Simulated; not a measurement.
# Preparing Al2O3 (R-3c) as a host crystal

Before any defect goes in: Al2O3 (R-3c) at rest, and how it screens a charge.

Method: plane-wave PAW DFT, PBEsol; relaxation of the host's cell and atoms; PAW set soft_1, in the first sound run; inputs show where later runs differ.

**1. The structure**

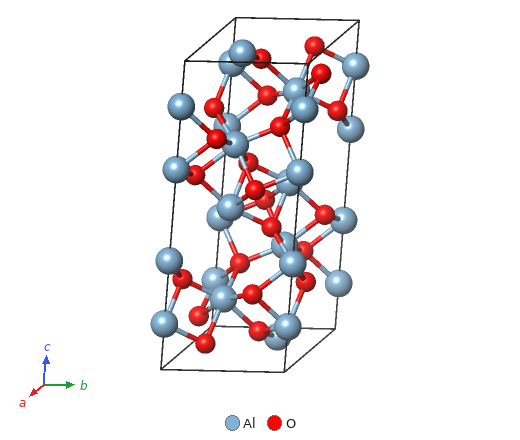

The cell as given, from a free direction (aluminium light blue, oxygen red). This picture shows the conventional cell, with its axes. Some periodic images of atoms are drawn too.

**2. Host cell relaxation**

Cell and atoms are relaxed together, until forces and stress fall under their thresholds.

Contents of cell/input.yaml:

```yaml
crystal:
  lattice:
    - [2.4025136, 1.3870919, 4.3720844]
    - [-2.4025136, 1.3870919, 4.3720844]
    - [0.0, -2.7741838, 4.3720844]
  atoms:
    - { symbol: Al, position: [0.647904, 0.647904, 0.647904] }
    - { symbol: Al, position: [0.852096, 0.852096, 0.852096] }
    - { symbol: Al, position: [0.147904, 0.147904, 0.147904] }
    - { symbol: Al, position: [0.352096, 0.352096, 0.352096] }
    - { symbol: O, position: [0.4438545, 0.0561455, 0.75] }
    - { symbol: O, position: [0.9438545, 0.25, 0.5561455] }
    - { symbol: O, position: [0.0561455, 0.75, 0.4438545] }
    - { symbol: O, position: [0.75, 0.4438545, 0.0561455] }
    - { symbol: O, position: [0.25, 0.5561455, 0.9438545] }
    - { symbol: O, position: [0.5561455, 0.9438545, 0.25] }
basis:
  ecutwfc: 420
  xc_grid: 2
hamiltonian:
  xc: pbesol
  pseudopotentials: { kind: paw, paw: { folder: soft_1 }, xc_functional: pbe }
kpoints:
  mp_grid: { grid: [7, 7, 7] }
scf:
  occupations: { method: fixed }
  max_iter: 100
relax:
  f_tol: 0.005
  max_steps: 60
  cell: {}
output:
  forces: true
  stress: true
checkpoint:
  write: "../cell.run"
  compress: false
  write_wavefunctions: false
  write_every: 100000
```

Launch:

```bash
> dft run input.yaml --threads 32 --pin off --max-ram 84787MiB --backend cuda --events-out ev --progress --plain --runs-dir out --max-vram 78GiB
```

Numbers of over 12 decimals in the logs are rounded to 6 here.

The program printed:

```text
[... repeated set-up lines and file paths are left out, and long positions are rounded to six places ...]
Engine: dft, aarch64-unknown-linux-gnu
Pseudopotentials: kind: paw
Pseudopotential: Al, paw, valence charge 3, recommended cutoff 420 eV (normal), soft_1/Al.paw
Pseudopotential: O, paw, valence charge 6, recommended cutoff 420 eV (normal), soft_1/O.paw
Functional definition: PBEsol
  exchange = pbesol_x
  correlation = pbesol_c
[...]
Crystal: 10 atoms, lattice volume = 87.420 Å³
Basis set: ecut = 420 eV, 1707 PW (Γ), exchange–correlation on 72×72×72 points (8 copies of the dense FFT grid, shifted against one another)
Bands: 34, of which v1, the nominal top of the filled ones, is band 24 counted from 1 (23 counted from 0)
Symmetry: 12 space group operations
Space group: R-3c (ITA 167), of the structure as read, at distance tolerance 4.4e-5 Å
k-points: 44 of 343
Non-local potential: Al, projectors of the file, l = 0: 2, l = 1: 2, l = 2: 1
Non-local potential: O, projectors of the file, l = 0: 2, l = 1: 2, l = 2: 1
PAW form: soft (Blöchl's): semilocal exchange-correlation on the pseudo side does not see the compensation charge
PAW frozen core: Al, regenerated for the run's functional, and the local potential with it (the file was generated under x = pbe(κ = 0.804, μ = 0.219515), c = pbe(β = 0.066725))
PAW frozen core: O, regenerated for the run's functional, and the local potential with it (the file was generated under x = pbe(κ = 0.804, μ = 0.219515), c = pbe(β = 0.066725))
PAW one-centre angular grid: Al, 110 points (default); XC on 64 Gauss nodes
PAW one-centre angular grid: O, 110 points (default); XC on 64 Gauss nodes
Initial density: superposition of atomic densities (chi_scale 0.1, normalization cell, long waves kept (reshape's long-wave potential 0.00 eV rms))
Initial wavefunctions: pseudopotential atomic-orbital guess
[...]
Functional: x = pbesol(κ = 0.804, μ = 0.123457), c = pbesol(β = 0.046)
SCF iter   1: F=—  HF=-5481.976250 eV  |Δ(HF+E_count)|=         —  Δρ=1.14e-1  dr2=1.11e1  Hψ=5673
preconditioner: auto → Resta (q_TF=auto, 2.469 Å⁻¹)  ε∞=3.3  [insulator: Δε(μ)=6.745 eV  Ē_g=18.002 eV  n_scr=20 (ndim 8)  ℏωp=27.5 eV  f_vac=0.000  ε∞_Penn≈3.3]
SCF iter   2: F=—  HF=-5479.046562 eV  |Δ(HF+E_count)|=    2.93e0  Δρ=4.12e-2  dr2=7.20e-1  Hψ=3222
SCF iter   3: F=—  HF=-5478.900428 eV  |Δ(HF+E_count)|=   1.46e-1  Δρ=2.04e-2  dr2=2.09e-1  Hψ=1405
automatic band count: iteration 3 solves 31 bands in place of 34: the levels show a gap, and the empty bands left out lie too high to hold charge; the band table lists the bands solved (type scf.n_extra_bands for more)
[...]
SCF 1 converged in 7 iterations: F = -5478.866648 eV  dr2 = 1.35e-8
  greatest PAW one-centre occupation: 0.855 electrons in one spin orbital (limit 2), on the O atom at site 9 (counted from 0), in its partial waves of l = 0
relax step   1: F+E_penalty+E_count = -5478.86664780 eV  Δ(F+E_penalty+E_count) = +0.000e0 eV  max|allowed force component| = 5.383e-2 eV/Å  Δτ_max = 0.0000 Å  P = -4.934 GPa  Ω = 87.420 Å³  (7 SCF iters, dr2 threshold 1.00e-7 eV, accepted)
[... the SCF cycles and remarks between the steps are left out from here to the last step ...]
relax step   2: F+E_penalty+E_count = -5478.88897258 eV  Δ(F+E_penalty+E_count) = -2.232e-2 eV  max|allowed force component| = 3.406e-2 eV/Å  Δτ_max = 0.0020 Å  P = -2.743 GPa  Ω = 86.605 Å³  energy of the carried Pulay correction = +2.669e-3 eV  (5 SCF iters, dr2 threshold 1.00e-6 eV, accepted)
relax step   3: F+E_penalty+E_count = -5478.90069704 eV  Δ(F+E_penalty+E_count) = -1.172e-2 eV  max|allowed force component| = 3.339e-2 eV/Å  Δτ_max = 0.0007 Å  P = +0.056 GPa  Ω = 85.619 Å³  energy of the carried Pulay correction = +5.930e-3 eV  (5 SCF iters, dr2 threshold 1.00e-6 eV, accepted)
relax step   4: F+E_penalty+E_count = -5478.90077364 eV  Δ(F+E_penalty+E_count) = -7.660e-5 eV  max|allowed force component| = 1.716e-2 eV/Å  Δτ_max = 0.0009 Å  P = +0.010 GPa  Ω = 85.629 Å³  energy of the carried Pulay correction = +5.895e-3 eV  (4 SCF iters, dr2 threshold 6.97e-8 eV, accepted)
relax step   5: F+E_penalty+E_count = -5478.90078721 eV  Δ(F+E_penalty+E_count) = -1.356e-5 eV  max|allowed force component| = 4.335e-3 eV/Å  Δτ_max = 0.0008 Å  P = -0.010 GPa  Ω = 85.636 Å³  energy of the carried Pulay correction = +5.873e-3 eV  (4 SCF iters, dr2 threshold 1.84e-8 eV, accepted)
relax step   6: F+E_penalty+E_count = -5478.89562580 eV  Δ(F+E_penalty+E_count) = +5.161e-3 eV  max|allowed force component| = 4.295e-3 eV/Å  Δτ_max = 0.0000 Å  P = -0.136 GPa  Ω = 85.636 Å³  stress off target by 1.42e-1 GPa  SCF on the basis re-selected at this cell (its energy is not comparable with the rows above)  (5 SCF iters)
relax step   7: F+E_penalty+E_count = -5478.89580295 eV  Δ(F+E_penalty+E_count) = -1.771e-4 eV  max|allowed force component| = 1.359e-5 eV/Å  Δτ_max = 0.0003 Å  P = -0.002 GPa  Ω = 85.590 Å³  energy of the carried Pulay correction = +1.533e-4 eV  (4 SCF iters, dr2 threshold 5.04e-8 eV, accepted)
[...]
iter 1 solved again at ethr=4.23e-8 eV; its pass at ethr=3.10e-3 eV (dr2=2.03e-5 eV) is discarded
SCF iter   1: F=—  HF=-5478.895454 eV  |Δ(HF+E_count)|=         —  Δρ=6.50e-6  dr2=9.00e-9  Hψ=9858
[...]
SCF iter   2: F=—  HF=-5478.895609 eV  |Δ(HF+E_count)|=   1.55e-4  Δρ=3.03e-6  dr2=3.18e-9  Hψ=2333
SCF iter   3: F=—  HF=-5478.895609 eV  |Δ(HF+E_count)|=   1.87e-9  Δρ=1.08e-6  dr2=5.47e-10  Hψ=2276
SCF iter   4: F=-5478.895609 eV  HF=-5478.895609 eV  |Δ(HF+E_count)|=  1.92e-10  Δρ=2.19e-7  dr2=3.03e-11  Hψ=9776
SCF 8 converged in 4 iterations: F = -5478.895609 eV  dr2 = 3.03e-11
relax step   8: F+E_penalty+E_count = -5478.89560894 eV  Δ(F+E_penalty+E_count) = +1.940e-4 eV  max|allowed force component| = 5.921e-6 eV/Å  Δτ_max = 0.0000 Å  P = -0.004 GPa  Ω = 85.590 Å³  stress off target by 4.29e-3 GPa  SCF on the basis re-selected at this cell (its energy is not comparable with the rows above)  (4 SCF iters)
basis re-selected at this cell: Δ(F+E_penalty+E_count) = +1.940e-4 eV, ΔP = -0.002 GPa vs the last step (what re-selecting the basis moved, of the pressure what is left beyond the Pulay correction that the steps carried, after the strain that the cell walked [...]
SCF converged after 4 iterations
Free energy (F): -5478.895609 eV
Harris-Foulkes:  -5478.895609 eV  (|F-HF|=1.18e-11)
Internal energy: -5478.895609 eV  (E = F + TS)
E sigma→0 (E₀):  -5478.895609 eV
Fermi energy:    7.505289 eV
--- Per-component energies (eV) ---
  E_band       = 56.363006
  E_kinetic    = 1136.317969
  E_local      = -1961.672923  (includes V_loc(G=0)·N_el)
  E_nonlocal   = 353.346541
  E_hartree    = 741.660426
  E_xc         = -584.977166
  E_vxc        = -676.777797  (∫ρ·V_xc dr)
  E_paw        = -2772.327584  (= ΣΔE_a)
  E_vpaw       = -278.176404  (= ΣTr[D̂ρ^β])
  E_aug_tail   = 0.004758  (compensation charges beyond the density's cutoff)
  E_ewald      = -2391.535914
  E_core_change = 0.288284  (= ΣΔE_core)
  E_smearing   = -0.000000  (= −TS)
  E_closure    = 0.000000  (closes the sum)
  Σ components = -5478.895609   (vs F -5478.895609, Δ=0.00e0)
--- Forces (eV/Å), atoms counted from 1 ---
  atom   1  Al    -0.00000000     0.00000000     0.00000592
  atom   2  Al    -0.00000000     0.00000000    -0.00000592
  atom   3  Al     0.00000000    -0.00000000     0.00000592
  atom   4  Al     0.00000000    -0.00000000    -0.00000592
  atom   5  O     -0.00000430    -0.00000000     0.00000000
  atom   6  O     -0.00000215    -0.00000372    -0.00000000
  [... 4 more lines of this table ...]
  max |Σ_I F_I| component: 2.89e-18 eV/Å
--- Stress (GPa, compression-positive) ---
       -0.004291      -0.000000       0.000000
       -0.000000      -0.004291      -0.000000
        0.000000       0.000000      -0.002904
  P = ⅓ Tr σ = -0.0038 GPa (-0.038 kbar)
--- Band table (eV; the first three rows and the last of 44) ---
  k-point 0: bands = ["-11.6205", "-9.2757", "-8.9964", "-8.9964", "-8.6770", "-8.6770", "0.5870", "1.5715", "1.9435", "1.9435", "3.0574", [... rest cut ...]
  k-point 1: bands = ["-11.5149", "-9.3232", "-9.0657", "-9.0180", "-8.7285", "-8.6836", "0.7025", "1.3537", "1.8076", "2.4440", "2.5575", [... rest cut ...]
--- Relaxed structure (6 steps of the walk, 6 accepted, 2 SCFs on fresh bases) ---
  F+E_penalty+E_count = -5478.89560894 eV   max|allowed force component| = 5.921e-6 eV/Å   (the final SCF, on the basis selected at the relaxed cell)
  cell:  # Å, volume = 85.5896 Å³
    - [2.386653, 1.377935, 4.337622]
    - [-2.386653, 1.377935, 4.337622]
    - [0, -2.755869, 4.337622]
  atoms:
    - { symbol: Al, position: [0.647953, 0.647953, 0.647953] }
    - { symbol: Al, position: [0.852047, 0.852047, 0.852047] }
    - { symbol: Al, position: [0.147953, 0.147953, 0.147953] }
    - { symbol: Al, position: [0.352047, 0.352047, 0.352047] }
    - { symbol: O, position: [0.444168, 0.055832, 0.750000] }
    - { symbol: O, position: [0.944168, 0.25, 0.555832] }
  [... 4 more lines of this table ...]
```

The job ended after 5.4 s (1 × NVIDIA GB200 with 32 threads of Arm Neoverse V2, shared host; peak memory 0.93 GiB).

Relaxation path:

| step | energy less that of the first step (eV) | largest force component (eV/Å) | pressure (GPa) | volume (Å³) |
| --- | --- | --- | --- | --- |
| 1 | 0.0000 | 0.0538 | -4.93 | 87.42 |
| 2 | -0.0223 | 0.0341 | -2.74 | 86.60 |
| 3 | -0.0340 | 0.0334 | 0.06 | 85.62 |
| 4 | -0.0341 | 0.0172 | 0.01 | 85.63 |
| 5 | -0.0341 | 0.0043 | -0.01 | 85.64 |
| 6 | -0.0290 | 0.0043 | -0.14 | 85.64 |
| 7 | -0.0292 | 0.0000 | 0.00 | 85.59 |
| 8* | -0.0290 | 0.0000 | 0.00 | 85.59 |

Relaxation steps marked * repeat the geometry before them on a plane-wave basis chosen anew for their cell, so energy and pressure can jump there. The log counts 2 steps on a newly chosen plane-wave basis, not all of them marked here; energy and pressure can jump at such steps.

The run keeps the 12 symmetry operations that it works with, so distortions that break them were not tested.

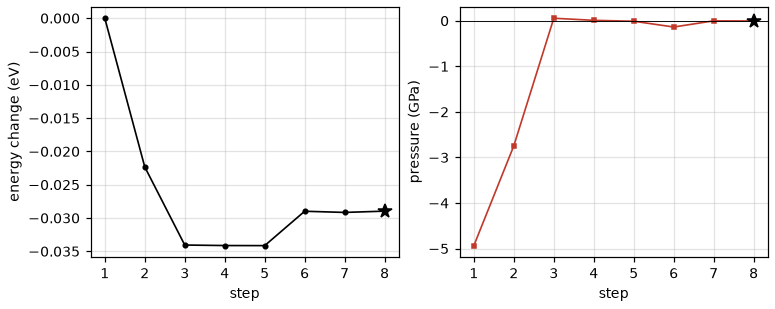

Energy and pressure along the relaxation. Stars mark steps on a basis chosen anew.

```
conventional cell, symmetrised  before   after  change
                         a (Å)   4.805   4.773  -0.7 %
                         b (Å)   4.805   4.773  -0.7 %
                         c (Å)  13.116  13.013  -0.8 %
              volume (Å³/atom)    8.74    8.56  -2.1 %
```

Numbers from this step:

| Item | Value |
| --- | --- |
| pressure | -0.003828 GPa |

The relaxation ends with a pressure of 0.00 GPa.

**3. Dielectric tensors of the host**

The response to a uniform electric field gives the electronic dielectric tensor.

This step: plane-wave PAW DFPT, PBEsol; dielectric tensors, Born charges and zone-centre modes of the host; PAW set soft_1.

Contents of eps/input.yaml:

```yaml
crystal:
  lattice:
    - [2.3866527243, 1.3779345928, 4.3376222509]
    - [-2.3866527243, 1.3779345928, 4.3376222509]
    - [0.0, -2.7558691857, 4.3376222509]
  atoms:
    - { symbol: Al, position: [0.647953199, 0.647953199, 0.647953199] }
    - { symbol: Al, position: [0.852046801, 0.852046801, 0.852046801] }
    - { symbol: Al, position: [0.147953199, 0.147953199, 0.147953199] }
    - { symbol: Al, position: [0.352046801, 0.352046801, 0.352046801] }
    - { symbol: O, position: [0.4441682928, 0.0558317072, 0.75] }
    - { symbol: O, position: [0.9441682928, 0.25, 0.5558317072] }
    - { symbol: O, position: [0.0558317072, 0.75, 0.4441682928] }
    - { symbol: O, position: [0.75, 0.4441682928, 0.0558317072] }
    - { symbol: O, position: [0.25, 0.5558317072, 0.9441682928] }
    - { symbol: O, position: [0.5558317072, 0.9441682928, 0.25] }
basis:
  ecutwfc: 420
hamiltonian:
  xc: pbesol
  pseudopotentials: { kind: paw, paw: { folder: soft_1 }, xc_functional: pbe }
kpoints:
  mp_grid: { grid: [6, 6, 6] }
scf:
  occupations: { method: fixed }
  max_iter: 100
phonons:
  method: dfpt
  dielectric: true
  rigid_motions: translations
```

The program printed:

```text
[...]
Crystal: 10 atoms, lattice volume = 85.590 Å³
Basis set: ecut = 420 eV, 1653 PW (Γ), exchange–correlation on 72×72×72 points (8 copies of the dense FFT grid, shifted against one another)
Bands: 34, of which v1, the nominal top of the filled ones, is band 24 counted from 1 (23 counted from 0)
Symmetry: 12 space group operations
k-points: 112 of 216 (irreducible under 1 space group operation, time reversal used)
[...]
SCF iter   1: F=—  HF=-5482.114536 eV  |Δ(HF+E_count)|=         —  Δρ=1.18e-1  dr2=1.13e1  Hψ=14584
[...]
SCF iter   9: F=-5478.895573 eV  HF=-5478.895573 eV  |Δ(HF+E_count)|=  1.24e-10  Δρ=9.41e-8  dr2=6.61e-12  Hψ=25721
SCF 1 converged in 9 iterations: F = -5478.895573 eV  dr2 = 6.61e-12
[...]
the response reads at least the filled bands of the reference SCF and the lowest empty band at each k-point, and that SCF's band table does not vouch for those bands. The notice of the band table in this run's record says why
[...]
NSCF: frozen V_eff on 1 k-points
[...]
NSCF: frozen V_eff on 32 k-points, pencils in batches of 32, up to order 136
[...]
DFPT response loops at q = (0, 0, 0) (fractional): preconditioner auto → none (the input reference at scf.mixing.eps_inf says where Resta's filter doesn't serve); β = 0.50; Anderson in place of MSR1; [...]
[...]
DFPT response loops at Γ: preconditioner auto → none (the input reference at scf.mixing.eps_inf says where Resta's filter doesn't serve); β = 0.50; Broyden in place of MSR1
SCF converged after 9 iterations
[...]
Born effective charges Z* (e; rows j = field, columns β = displacement):
    site 0:
         2.97855   -0.03055   -0.00000
         0.03055    2.97855    0.00000
         0.00000    0.00000    2.94565
    site 1:
         2.97855    0.03055    0.00000
        -0.03055    2.97855    0.00000
        -0.00000    0.00000    2.94565
    site 2:
         2.97855    0.03055    0.00000
        -0.03055    2.97855    0.00000
        -0.00000    0.00000    2.94565
    site 3:
         2.97855   -0.03055   -0.00000
         0.03055    2.97855    0.00000
         0.00000    0.00000    2.94565
    site 4:
        -2.08733    0.00000   -0.00000
        -0.00000   -1.88407    0.27155
        -0.00000    0.36483   -1.96377
    site 5:
        -1.93489   -0.08802    0.23517
        -0.08802   -2.03652   -0.13578
         0.31595   -0.18242   -1.96377
    site 6:
        -1.93489   -0.08802    0.23517
        -0.08802   -2.03652   -0.13578
         0.31595   -0.18242   -1.96377
    site 7:
        -1.93489    0.08802   -0.23517
         0.08802   -2.03652   -0.13578
        -0.31595   -0.18242   -1.96377
    site 8:
        -1.93489    0.08802   -0.23517
         0.08802   -2.03652   -0.13578
        -0.31595   -0.18242   -1.96377
    site 9:
        -2.08733    0.00000   -0.00000
        -0.00000   -1.88407    0.27155
        -0.00000    0.36483   -1.96377
  Z* charge neutrality: 1.639e-5 e pre-enforcement
  k-mesh period / interband length: 28.6 Å / 1.27 Å = 22.51 at k = (0.0000, 0.0000, 0.0000), direct gap 6.038 eV — 14 or more, which is no proof of convergence
  optical modes at Γ without the LO–TO term, one row a degenerate level:
      ω (cm⁻¹)  modes    IR ((D/Å)²/amu)
        298.24      1             0.0000
        363.84      2             0.0000
        377.31      2             2.8782
        383.84      1            38.5127
        406.16      1             0.0000
        421.09      2             0.0000
        425.52      2            37.9575
        433.81      2             0.0000
        514.51      1             0.0000
        558.01      2            81.4602
[...]
optical modes at Γ + LO–TO along q̂ = [1.0000, 0.0000, 0.0000]:
      ω (cm⁻¹)  modes    IR ((D/Å)²/amu)
[...]
optical modes at Γ + LO–TO along q̂ = [0.0000, 1.0000, 0.0000]:
      ω (cm⁻¹)  modes    IR ((D/Å)²/amu)
[...]
optical modes at Γ + LO–TO along q̂ = [0.0000, 0.0000, 1.0000]:
      ω (cm⁻¹)  modes    IR ((D/Å)²/amu)
[...]
433.81      2             0.0000
        487.20      1             2.0851
        514.51      1             0.0000
        558.01      2            81.4602
        562.64      2             0.0000
        589.66      1             0.0000
        614.84      2             7.4447
        625.67      1             0.0000
        674.54      1             0.0000
        730.66      2             0.0000
        731.24      1             0.0000
        851.48      1            62.1090
```

Run time: 10 s. Hardware: 1 × NVIDIA GB200 with 32 threads; peak memory 1.9 GiB.

Reading the cycles: dr2 is the Hartree energy of the density residual (eV), the measure of convergence; HF is the Harris–Foulkes estimate of the energy, which meets the free energy F at convergence.

Electronic dielectric tensor:

```
3.29 0.00 0.00
0.00 3.29 0.00
0.00 0.00 3.26
```

Static dielectric tensor:

```
 9.66  0.00  0.00
 0.00  9.66  0.00
 0.00  0.00 11.75
```

The principal values of the electronic dielectric tensor are 3.26, 3.29 and 3.29. The principal values of the static dielectric tensor are 9.66, 9.66 and 11.75.

(Part 1 of 2 ends here.)

[Logs are printed without paths, hosts, clocks, repeated set-up lines and the standing remarks that a program may print on its own settings, such as how far it seeks lower states.]

[Hosts, paths, dates, database ids (printed as entryN), source tags and the programs' standing remarks are cut or masked in the printed files.]

[Runs of the host that timed out are not shown.]

[For some hosts the program warned that the k-mesh of the response run may be too coarse for force constants and the static dielectric constant; such warnings are not always shown.]
